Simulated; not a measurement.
# Run report: CH4BSi (charge −1), single-point calculation

- system: CH4BSi, charge −1, SMILES B[SiH]=[CH-]
- method: RHF-CCSD(T), frozen core/def2-TZVPPD

The geometry is a minimum found at another level. The geometry comes from this level: PBE0-D4/def2-TZVPD.

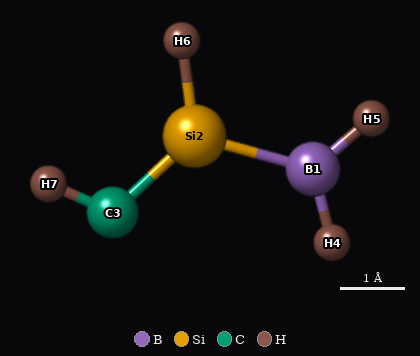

Figure 1. The input geometry (ball-and-stick view, seen on its broad side; atoms are numbered from 1 in the order of the input). Bond lengths as drawn: B–H 1.20 to 1.21 Å, B–Si 1.93 Å, C–H 1.11 Å, C–Si 1.76 Å and H–Si 1.53 Å.

### Input file
```yaml
crystal:
  periodic: [false, false, false]
  atoms:
    - {symbol: B, position_ang: [-1.260845, 0.412674, -0.562992]}
    - {symbol: Si, position_ang: [0.324060, -0.059247, 0.440972]}
    - {symbol: C, position_ang: [1.729228, -0.744645, -0.356549]}
    - {symbol: H, position_ang: [-1.299932, 0.239672, -1.754188]}
    - {symbol: H, position_ang: [-2.250855, 0.887214, -0.054892]}
    - {symbol: H, position_ang: [0.204824, 0.225049, 1.937085]}
    - {symbol: H, position_ang: [2.553531, -0.960707, 0.350565]}
basis:
  gaussian: {orbitals: "def2-TZVPPD.json"}
total_charge: -1
correlation: {method: ccsd_t}
```

Launch command:
```bash
dft run in.yaml --threads 2 --pin off --events-out ev --progress --plain --max-ram 4352MiB
```

### Log
```
Functional definition: HF
  name "HF"
  cite "Fock, Z. Phys. 61, 126 (1930) doi:10.1007/BF01340294"
  parent pbe
  exchange = exact_x
  correlation = 0
1085 factors; integrals over basis functions are off by at most 1.3e-3 eV
mean field evaluation 1: about -9622.2846 eV, gradient 2.2e1 eV
mean field evaluation 2: about -9622.2848 eV, gradient 2.2e1 eV
mean field evaluation 4: about -9624.5088 eV, gradient 4.2e0 eV
mean field evaluation 8: about -9624.6641 eV, gradient 3.5e-1 eV
mean field evaluation 16: about -9624.5088 eV, gradient 4.2e0 eV
mean field evaluation 32: about -9624.6594 eV, gradient 5.0e-1 eV
mean field evaluation 64: about -9619.5930 eV, gradient 3.4e-1 eV
mean field -9624.66607838 eV, -353.6999545476 hartree, gradient 2.2e-6 eV, S^2 0.000000; 2 other end points of the search recorded, 0 dependent functions left out; unrestricted orbitals would lower it
7 core orbitals not correlated: weight in the atoms' cores, before any rotation towards them, 1.000 or more for the frozen orbitals, at most 0.000 for the correlated occupied ones
reference -9624.66607838 eV, -353.6999545476 hartree; 8, 8 occupied and 175, 175 virtual orbitals, 1085 factors
second order -10.95243424 eV of doubles, -0.00000000 eV of singles
cycle   1  -11.46627792 eV  change   -5.1e-1 eV  update   1.2e-1
cycle   2  -11.87972465 eV  change   -4.1e-1 eV  update   4.2e-2
cycle   3  -12.01199364 eV  change   -1.3e-1 eV  update   2.7e-2
cycle   4  -12.00656692 eV  change    5.4e-3 eV  update   9.6e-3
cycle   5  -12.00167242 eV  change    4.9e-3 eV  update   4.8e-3
cycle   6  -12.00182869 eV  change   -1.6e-4 eV  update   1.8e-3
cycle   7  -12.00193206 eV  change   -1.0e-4 eV  update   9.6e-4
cycle   8  -12.00220377 eV  change   -2.7e-4 eV  update   4.4e-4
cycle   9  -12.00229909 eV  change   -9.5e-5 eV  update   2.1e-4
cycle  10  -12.00224073 eV  change    5.8e-5 eV  update   1.0e-4
cycle  11  -12.00222097 eV  change    2.0e-5 eV  update   3.8e-5
cycle  12  -12.00223586 eV  change   -1.5e-5 eV  update   1.7e-5
cycle  13  -12.00224277 eV  change   -6.9e-6 eV  update   7.5e-6
```

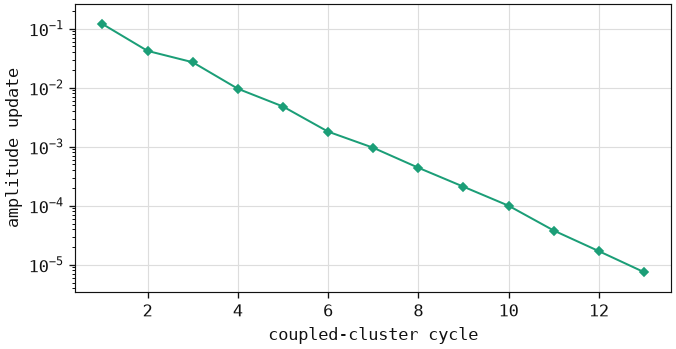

Figure 2. Convergence of the coupled-cluster equations: amplitude update against the coupled-cluster cycle. The residual falls at every step.

```
perturbative correction -0.69210475 eV, -0.0254343803 hartree
Total energy: -9637.36042590 eV, -354.1664632144 hartree
```

### Key numbers

```csv
quantity,value
outcome,converged
total energy,−9637.3604 eV
mean-field energy,−9624.6661 eV
CCSD correlation,−12.0022 eV
(T) correction,−0.6921 eV
T1 diagnostic,0.027
SCF solution under orbital rotations,stable within restricted orbitals
hardware,"2 threads of Arm Neoverse V2, 23 GiB of memory available, shared host"
wall time,30 s (CPU time 58 s)
peak memory,1.9 GiB
```
